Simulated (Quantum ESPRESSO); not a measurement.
# Angle-resolved view of monolayer SnO, part 6 of 6

Wanted: the bands by layer, the work function or ionisation potential, and valence spectra of monolayer SnO.

Quantum ESPRESSO 7.5; DFT, PBEsol, plane waves, ultrasoft GBRV pseudopotentials, scalar-relativistic (the session's first sound run).

So far, gap on the k-mesh (eV): step 2 (relaxing the atoms) 2.54; step 3 (self-consistent run) 2.58; step 7 (with spin–orbit coupling: self-consistent run) 2.56.

### Step 9. With spin–orbit coupling

Level of this step: DFT, PBEsol, plane waves, norm-conserving PseudoDojo pseudopotentials, with spin-orbit coupling (Quantum ESPRESSO).

The bands are solved at chosen points on the fixed potential.

bands.in reads:

```
&control
  calculation = 'bands'
  prefix = 'pes'
  outdir = './tmp'
  pseudo_dir = './pp'
  verbosity = 'high'
/
&system
  ibrav = 0
  nat = 4
  ntyp = 2
  ecutwfc = 84.0
  ecutrho = 336.0
  occupations = 'smearing'
  nbnd = 56
  smearing = 'fd'
  degauss = 0.00147
  noncolin = .true.
  lspinorb = .true.
/
&electrons
  conv_thr = 2.4e-08
  mixing_beta = 0.3
  electron_maxstep = 120
  mixing_mode = 'local-TF'
  diago_full_acc = .true.
/
ATOMIC_SPECIES
Sn 118.7100 Sn.upf
O 15.9990 O.upf
CELL_PARAMETERS angstrom
 3.798631380 -0.000000000 0.000000000
 0.507971980 3.764512080 0.000000000
 0.000000000 0.000000000 17.735521240
ATOMIC_POSITIONS crystal
Sn 0.014752290 0.014752470 0.567133530
O 1.014858450 0.514603790 0.500915560
O 0.514603860 1.014858450 0.500915540
Sn 0.514785400 0.514785300 0.434797320
K_POINTS crystal
62
 0.50000000 0.00000000 0.00000000 1
 0.47500000 0.00000000 0.00000000 1
 0.45000000 0.00000000 0.00000000 1
 0.42500000 0.00000000 0.00000000 1
 0.40000000 0.00000000 0.00000000 1
 0.37500000 0.00000000 0.00000000 1
 ! [... 54 more points ...]
 0.02500000 -0.02500000 0.00000000 1
 0.00000000 0.00000000 0.00000000 1
```

Launch:

```bash
> OMP_NUM_THREADS=1 mpirun -n 4 pw.x -nk 4 -in bands.in > bands.out
```

The log of the run:

```text
[banner, memory and clock lines left out]
Program PWSCF v.7.5 starts

          URL

     Atomic positions and unit cell read from directory:
     ./tmp/pes.save/

     G-vector sticks info

     bravais-lattice index     =            0
     lattice parameter (alat)  =       7.1784  a.u.
     unit-cell volume          =    1711.4980 (a.u.)^3
     number of atoms/cell      =            4
     number of atomic types    =            2
     number of electrons       =        40.00
     number of Kohn-Sham states=           56
     kinetic-energy cutoff     =      84.0000  Ry
     charge density cutoff     =     336.0000  Ry
     Exchange-correlation= PBESOL
                           (   1   4  10   8   0   0   0)
     Non magnetic calculation with spin-orbit

     celldm(1)=   7.178373  celldm(2)=   0.000000  celldm(3)=   0.000000
     celldm(4)=   0.000000  celldm(5)=   0.000000  celldm(6)=   0.000000

     crystal axes: (cart. coord. in units of alat)
               a(1) = (   1.000000  -0.000000   0.000000 )
               a(2) = (   0.133725   0.991018   0.000000 )
               a(3) = (   0.000000   0.000000   4.668924 )

     reciprocal axes: (cart. coord. in units 2 pi/alat)
               b(1) = (  1.000000 -0.134937  0.000000 )
               b(2) = (  0.000000  1.009063 -0.000000 )
               b(3) = ( -0.000000  0.000000  0.214182 )

     PseudoPot. # 1 for Sn read from file:
     ./pp/Sn.upf
     Pseudo is Norm-conserving + core correction, Zval = 14.0
     Generated using ONCVPSP code by D. R. Hamann
     Using radial grid of 1648 points, 10 beta functions with:
                l(1) =   0
                l(2) =   0
                l(3) =   1
                l(4) =   1
                l(5) =   1
                l(6) =   1
                l(7) =   2
                l(8) =   2
                l(9) =   2
               l(10) =   2

     PseudoPot. # 2 for O  read from file:
     ./pp/O.upf
     Pseudo is Norm-conserving + core correction, Zval =  6.0
     Generated using ONCVPSP code by D. R. Hamann
     Using radial grid of  936 points,  8 beta functions with:
                l(1) =   0
                l(2) =   0
                l(3) =   1
                l(4) =   1
                l(5) =   1
                l(6) =   1
                l(7) =   2
                l(8) =   2

     atomic species   valence    mass     pseudopotential
     Sn               14.00   118.71000     Sn( 1.00)
     O                 6.00    15.99900     O ( 1.00)

     No symmetry found

                                    s                        frac. trans.

      isym =  1     identity

 cryst.   s( 1) = (     1          0          0      )
                  (     0          1          0      )
                  (     0          0          1      )

 cart.    s( 1) = (  1.0000000  0.0000000  0.0000000 )
                  (  0.0000000  1.0000000  0.0000000 )
                  (  0.0000000  0.0000000  1.0000000 )

   Cartesian axes

     site n.     atom                  positions (alat units)
         1        Sn     tau(   1) = (   0.0167251   0.0146200   2.6479034  )
         2        O      tau(   2) = (   1.0836738   0.5099816   2.3387367  )
         3        O      tau(   3) = (   0.6503158   1.0057430   2.3387366  )
         4        Sn     tau(   4) = (   0.5836251   0.5101615   2.0300356  )

   Crystallographic axes

     site n.     atom                  positions (cryst. coord.)
         1        Sn     tau(   1) = (  0.0147523  0.0147525  0.5671335  )
         2        O      tau(   2) = (  1.0148584  0.5146038  0.5009156  )
         3        O      tau(   3) = (  0.5146039  1.0148584  0.5009155  )
         4        Sn     tau(   4) = (  0.5147854  0.5147853  0.4347973  )

     number of k points=    62  Fermi-Dirac smearing, width (Ry)=  0.0015
                       cart. coord. in units 2pi/alat
        k(    1) = (   0.5000000  -0.0674685   0.0000000), wk =   0.0161290
        k(    2) = (   0.4750000  -0.0640951   0.0000000), wk =   0.0161290
        k(    3) = (   0.4500000  -0.0607217   0.0000000), wk =   0.0161290
        k(    4) = (   0.4250000  -0.0573482   0.0000000), wk =   0.0161290
        k(    5) = (   0.4000000  -0.0539748   0.0000000), wk =   0.0161290
        k(    6) = (   0.3750000  -0.0506014   0.0000000), wk =   0.0161290
        k(    7) = (   0.3500000  -0.0472280   0.0000000), wk =   0.0161290
        k(    8) = (   0.3250000  -0.0438545   0.0000000), wk =   0.0161290
        k(    9) = (   0.3000000  -0.0404811   0.0000000), wk =   0.0161290
        k(   10) = (   0.2750000  -0.0371077   0.0000000), wk =   0.0161290
        k(   11) = (   0.2500000  -0.0337343   0.0000000), wk =   0.0161290
        k(   12) = (   0.2250000  -0.0303608   0.0000000), wk =   0.0161290
        k(   13) = (   0.2000000  -0.0269874   0.0000000), wk =   0.0161290
        k(   14) = (   0.1750000  -0.0236140   0.0000000), wk =   0.0161290
        k(   15) = (   0.1500000  -0.0202406   0.0000000), wk =   0.0161290
        k(   16) = (   0.1250000  -0.0168671   0.0000000), wk =   0.0161290
[...]
cryst. coord.
[...]
k(   55) = (   0.1750000  -0.1750000   0.0000000), wk =   0.0161290
        k(   56) = (   0.1500000  -0.1500000   0.0000000), wk =   0.0161290
        k(   57) = (   0.1250000  -0.1250000   0.0000000), wk =   0.0161290
        k(   58) = (   0.1000000  -0.1000000   0.0000000), wk =   0.0161290
        k(   59) = (   0.0750000  -0.0750000   0.0000000), wk =   0.0161290
        k(   60) = (   0.0500000  -0.0500000   0.0000000), wk =   0.0161290
        k(   61) = (   0.0250000  -0.0250000   0.0000000), wk =   0.0161290
        k(   62) = (   0.0000000   0.0000000   0.0000000), wk =   0.0161290

     Dense  grid:   177987 G-vectors     FFT dimensions: (  45,  45, 200)

     Dynamical RAM for                 wfc:      38.03 MB

     Dynamical RAM for     wfc (w. buffer):      38.03 MB

     Dynamical RAM for           str. fact:       5.43 MB

     Dynamical RAM for           local pot:       0.00 MB

     Dynamical RAM for          nlocal pot:      39.38 MB

     Dynamical RAM for                qrad:       7.71 MB

     Dynamical RAM for          rho,v,vnew:      69.67 MB

     Dynamical RAM for           G-vectors:      11.54 MB

     Dynamical RAM for          h,s,v(r/c):       0.57 MB

     Dynamical RAM for          <psi|beta>:       0.20 MB

     Dynamical RAM for                 psi:      76.05 MB

     Dynamical RAM for                hpsi:      76.05 MB

     Dynamical RAM for      wfcinit/wfcrot:      57.11 MB

     The potential is recalculated from file :
     ./tmp/pes.save/charge-density

     Starting wfcs are   52 randomized atomic wfcs +    4 random wfcs

     Band Structure Calculation
     Davidson diagonalization with overlap

     Computing kpt #:     1  of    16 on this pool

     Computing kpt #:     2  of    16 on this pool

     Computing kpt #:     3  of    16 on this pool

     Computing kpt #:     4  of    16 on this pool

     Computing kpt #:     5  of    16 on this pool

     Computing kpt #:     6  of    16 on this pool

     Computing kpt #:     7  of    16 on this pool

     Computing kpt #:     8  of    16 on this pool

     Computing kpt #:     9  of    16 on this pool

     Computing kpt #:    10  of    16 on this pool

     Computing kpt #:    11  of    16 on this pool

     Computing kpt #:    12  of    16 on this pool

     Computing kpt #:    13  of    16 on this pool

     Computing kpt #:    14  of    16 on this pool

     Computing kpt #:    15  of    16 on this pool

     Computing kpt #:    16  of    16 on this pool

     ethr =  6.00E-11,  avg # of iterations = 35.8

     End of band structure calculation

          k = 0.5000-0.0675 0.0000 ( 22238 PWs)   bands (ev):

   -22.3378 -22.3378 -22.3349 -22.3349 -22.2216 -22.2216 -22.2186 -22.2186
   -21.3815 -21.3815 -21.3803 -21.3803 -21.2153 -21.2153 -21.2136 -21.2136
   -21.1331 -21.1331 -21.1291 -21.1291 -18.6935 -18.6935 -18.6904 -18.6904
    -7.6636  -7.6636  -7.6590  -7.6590  -5.3862  -5.3862  -5.3846  -5.3846
    -4.7268  -4.7268  -4.7220  -4.7220  -2.0269  -2.0269  -2.0183  -2.0183
     1.6014   1.6014   1.6125   1.6125   4.2876   4.2876   4.2952   4.2952
     5.5650   5.5650   5.5753   5.5753   6.2881   6.2881   6.2937   6.2937

          k = 0.4750-0.0641 0.0000 ( 22229 PWs)   bands (ev):

   -22.3455 -22.3431 -22.3292 -22.3268 -22.2225 -22.2210 -22.2190 -22.2178
   -21.3895 -21.3883 -21.3731 -21.3719 -21.2164 -21.2153 -21.2136 -21.2125
   -21.1343 -21.1322 -21.1303 -21.1281 -18.8002 -18.8000 -18.5852 -18.5850
    -7.7717  -7.7717  -7.5423  -7.5423  -5.5036  -5.5035  -5.2625  -5.2623
    -4.8591  -4.8590  -4.5897  -4.5897  -2.1303  -2.1301  -1.9214  -1.9211
     1.5935   1.5951   1.6429   1.6446   4.2200   4.2219   4.3197   4.3216
     5.5112   5.5131   5.6084   5.6105   6.1328   6.1348   6.2693   6.2714

          k = 0.4500-0.0607 0.0000 ( 22234 PWs)   bands (ev):

   -22.3528 -22.3504 -22.3205 -22.3182 -22.2233 -22.2212 -22.2183 -22.2168
   -21.3970 -21.3959 -21.3643 -21.3632 -21.2176 -21.2164 -21.2126 -21.2113
[...]
k = 0.4250-0.0573 0.0000 ( 22247 PWs)   bands (ev):

[...]
k = 0.4000-0.0540 0.0000 ( 22242 PWs)   bands (ev):

[...]
k = 0.3750-0.0506 0.0000 ( 22261 PWs)   bands (ev):

[...]
k = 0.3500-0.0472 0.0000 ( 22260 PWs)   bands (ev):

[...]
k = 0.3250-0.0439 0.0000 ( 22244 PWs)   bands (ev):

[...]
k = 0.3000-0.0405 0.0000 ( 22259 PWs)   bands (ev):

[...]
k = 0.2750-0.0371 0.0000 ( 22262 PWs)   bands (ev):

[...]
k = 0.2500-0.0337 0.0000 ( 22265 PWs)   bands (ev):

[...]
k = 0.2250-0.0304 0.0000 ( 22282 PWs)   bands (ev):

[...]
k = 0.2000-0.0270 0.0000 ( 22272 PWs)   bands (ev):

[...]
k = 0.1750-0.0236 0.0000 ( 22279 PWs)   bands (ev):

[...]
k = 0.1500-0.0202 0.0000 ( 22299 PWs)   bands (ev):

[...]
k = 0.1250-0.0169 0.0000 ( 22285 PWs)   bands (ev):

[...]
k = 0.0000 0.0000 0.0000 ( 22319 PWs)   bands (ev):

[...]
k = 0.0250 0.0219 0.0000 ( 22303 PWs)   bands (ev):

[...]
k = 0.0500 0.0437 0.0000 ( 22301 PWs)   bands (ev):

[...]
k = 0.0750 0.0656 0.0000 ( 22281 PWs)   bands (ev):

[...]
k = 0.1000 0.0874 0.0000 ( 22263 PWs)   bands (ev):

[...]
k = 0.1250 0.1093 0.0000 ( 22254 PWs)   bands (ev):

[...]
k = 0.1500 0.1311 0.0000 ( 22272 PWs)   bands (ev):

[...]
k = 0.1750 0.1530 0.0000 ( 22280 PWs)   bands (ev):

[...]
k = 0.2000 0.1748 0.0000 ( 22284 PWs)   bands (ev):

[...]
k = 0.2250 0.1967 0.0000 ( 22276 PWs)   bands (ev):

[...]
k = 0.2500 0.2185 0.0000 ( 22252 PWs)   bands (ev):

[...]
k = 0.2750 0.2404 0.0000 ( 22268 PWs)   bands (ev):

[...]
k = 0.3000 0.2622 0.0000 ( 22258 PWs)   bands (ev):

[...]
k = 0.3250 0.2841 0.0000 ( 22258 PWs)   bands (ev):

[...]
k = 0.3500 0.3059 0.0000 ( 22236 PWs)   bands (ev):

[...]
k = 0.3750 0.3278 0.0000 ( 22220 PWs)   bands (ev):

[...]
k = 0.4000 0.3497 0.0000 ( 22194 PWs)   bands (ev):

[...]
k = 0.4250 0.3715 0.0000 ( 22170 PWs)   bands (ev):

[...]
k = 0.4500 0.3934 0.0000 ( 22184 PWs)   bands (ev):

[...]
k = 0.4750 0.4152 0.0000 ( 22188 PWs)   bands (ev):

[...]
k = 0.5000 0.4371 0.0000 ( 22186 PWs)   bands (ev):

[...]
k = 0.2000-0.2288 0.0000 ( 22304 PWs)   bands (ev):

[...]
k = 0.1750-0.2002 0.0000 ( 22268 PWs)   bands (ev):

[...]
k = 0.1500-0.1716 0.0000 ( 22286 PWs)   bands (ev):

[...]
k = 0.1250-0.1430 0.0000 ( 22294 PWs)   bands (ev):

[...]
k = 0.1000-0.1144 0.0000 ( 22269 PWs)   bands (ev):

[...]
k = 0.0750-0.0858 0.0000 ( 22299 PWs)   bands (ev):

[...]
k = 0.0500-0.0572 0.0000 ( 22281 PWs)   bands (ev):

[...]
k = 0.0250-0.0286 0.0000 ( 22283 PWs)   bands (ev):

[...]
4.0408   4.0413   4.6095   4.6097   5.0696   5.0699   5.6569   5.6571

          k = 0.0000 0.0000 0.0000 ( 22319 PWs)   bands (ev):

   -22.3951 -22.3951 -22.2596 -22.2596 -22.2121 -22.2121 -22.1800 -22.1800
   -21.4157 -21.4157 -21.2396 -21.2396 -21.2168 -21.2168 -21.1653 -21.1653
   -21.1572 -21.1572 -21.1251 -21.1251 -20.2480 -20.2480 -17.4436 -17.4436
    -8.5609  -8.5609  -6.4422  -6.4422  -6.1497  -6.1497  -5.2643  -5.2643
    -4.0718  -4.0718  -3.5700  -3.5700  -2.2144  -2.2144  -1.5670  -1.5670
     1.4118   1.4118   1.6628   1.6628   3.7468   3.7468   3.7893   3.7893
     4.0327   4.0327   4.6200   4.6200   5.0459   5.0459   5.6976   5.6976

     XML data file, pseudopotentials, collected wavefunctions

                                        0.00s GPU  (     738 calls)
```

Run time: 7.6 min. Hardware: 4 MPI ranks of Arm Neoverse V2, shared host.

This step gave:

| Quantity | Value |
| --- | --- |
| gap on the path | 2.481 eV |
| least direct gap on the path | 2.561 eV |
| valence top on path | 5.00e-4 eV |

The electronic bands at the labelled points (eV, zero at the valence-band maximum; v1 is the highest filled band, c1 the lowest empty one):

```tsv
point	v4	v3	v2	v1	c1	c2	c3	c4
S	-0.64	-0.64	-0.63	-0.63	2.99	2.99	3.00	3.00
Γ	-0.83	-0.83	-0.18	-0.18	2.80	2.80	3.05	3.05
N	-0.50	-0.50	-0.40	-0.40	2.85	2.85	3.05	3.05
jump to P	-0.50	-0.50	-0.40	-0.40	2.85	2.85	3.05	3.05
Γ	-0.83	-0.83	-0.18	-0.18	2.80	2.80	3.05	3.05
```

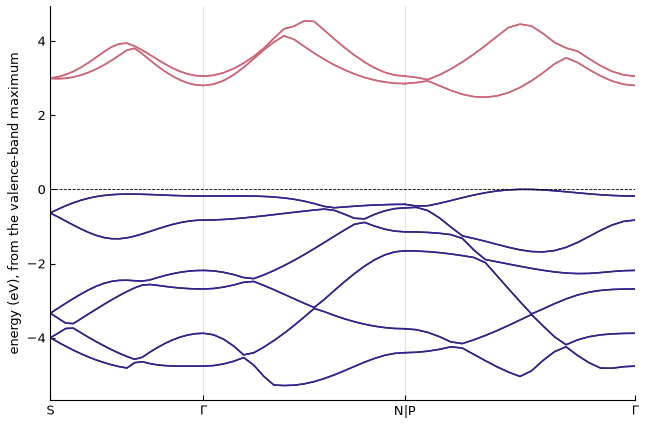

Electronic bands along the path; lines of filled and empty bands in two colours.

The path shows an indirect gap of 2.48 eV (valence top between P and Γ, conduction bottom between P and Γ). The least direct gap is 2.56 eV.

### Step 10. Outcome

| Quantity | Value |
| --- | --- |
| ionisation potential | 5.36 eV |
| electron affinity (Kohn–Sham) | 2.87 eV |

**Reading.** The valence top of monolayer SnO lies 5.36 eV below the vacuum and the lowest empty level 2.87 eV without spin–orbit coupling (5.38 and 2.89 eV with it). The gap on the path is indirect, between two points on the line from P to Γ; with spin–orbit coupling it is indirect, between two points on the line from P to Γ, 2.48 eV. At 21.2 eV the valence spectrum has its highest listed peaks within 10.8 eV at 0.7 eV (O 2p), 2.4 eV (O 2p), 3.5 eV (O 2p), 4.0 eV (O 2p) and 4.7 eV (O 2p). At 1486.7 eV the valence spectrum has its highest listed peaks within 13 eV at 0.2 eV (Sn 5s), 0.5 eV (Sn 5s), 1.2 eV (Sn 5s), 4.7 eV (mixed, Sn 5s leading) and 7.1 eV (Sn 5s), and the deeper Sn 4d line at 20.2 eV is higher still (without the spin–orbit splitting that a measurement shows). The shell named is the one with most of the intensity, cross sections included, not always the one with most states there. In the main run, from 1486.7 eV towards hard X-rays the Sn 5s share grows by 13 points, as its cross section falls more slowly with photon energy than those of the shells it gains on. The in-plane lattice is the parent's, not this functional's own, and band edges are sensitive to such strain. Where the k-mesh misses a band edge that the path finds, ionisation potential and affinity are moved to the path's edges (steps: bands potential and soc potential). Semilocal functionals put filled localised shells such as Sn 4d too near the top of the filled states. The affinity uses the Kohn–Sham gap, which is too small, so the true affinity is lower and the true ionisation potential usually higher.

[Logs are printed without paths, hosts, clocks, repeated set-up lines and the standing remarks that a program may print on its own settings, such as how far it seeks lower states.]

[Hosts, paths, dates, database ids (printed as entryN), source tags and the programs' standing remarks are cut or masked in the printed files.]

[Maps of the electrostatic potential energy from the unnamed code leave out the sawtooth potential of an applied field or a dipole correction, so their vacuum need not be flat; work functions include it.]
